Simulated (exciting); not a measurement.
# The I L₃ absorption edge of CuI from the Bethe–Salpeter equation

CuI (space group P6₃mc, No. 186); a = 4.310 Å and c = 7.090 Å. The absorbing I atom has four Cu at 2.62 to 2.73 Å as nearest neighbours. The all-electron program exciting solved the Bethe–Salpeter equation for the I L₃ edge on LDA bands, with 39 empty bands on 4 × 4 × 2 k-points and a Lorentzian half width of 1.54 eV. One curve leaves out the interaction between the excited electron and the core hole.

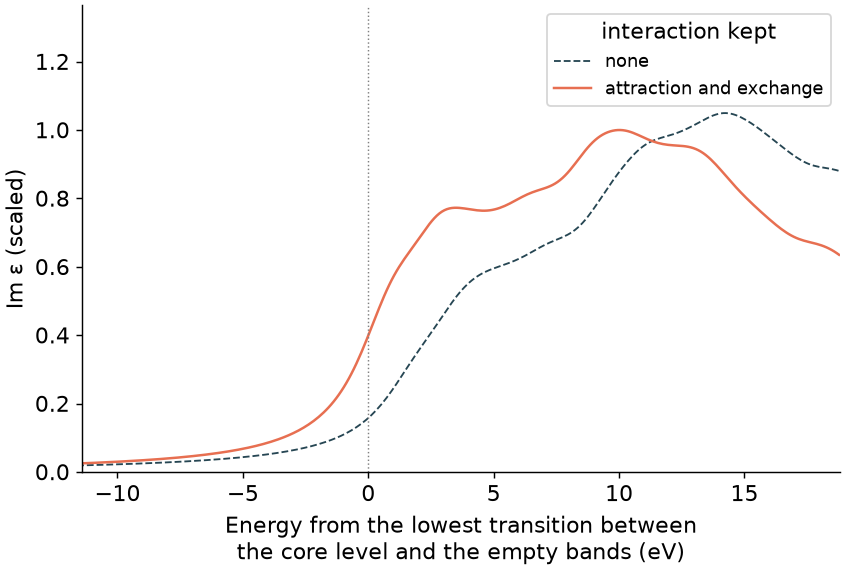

In the range drawn the curve without any interaction is highest at 14.2 eV, the one with the full interaction at 10.0 eV. Of the absorption drawn, the part below 3 eV rises from 10 to 18 %: the attraction between the electron and the hole moves weight down. The first bright line lies 0.3 eV above the plot's zero but 0.8 eV below the lowest transition that this mesh of k-points holds: the core hole attracts the electron, but whether it binds it this run doesn't tell. On 32 k-points such energies aren't converged. With 32 k-points the small features at higher energy aren't all real. The computed onset is no measured edge energy, so only energy differences are shown. CuI normally takes another structure (F4̄3m).

Measured cost of this study's runs, whether or not they are used above (exciting, LDA, LAPW, CuI, 4 atoms, k-mesh 4×4×2), on shared hosts:

| run | empty bands | hardware | runs | wall time |
| --- | --- | --- | --- | --- |
| SCF | – | 4 MPI ranks of Arm Neoverse V2 | 2 | 27 to 32 s each |
| core-level BSE | 39 | 4 MPI ranks of Arm Neoverse V2 | 1 | 14 min |
| independent-particle core spectrum, from stored matrix elements | 39 | 4 threads of Arm Neoverse V2 | 1 | 1.5 s |

Each time is that of one step. Some steps read the files of earlier runs, which need not all be listed here.
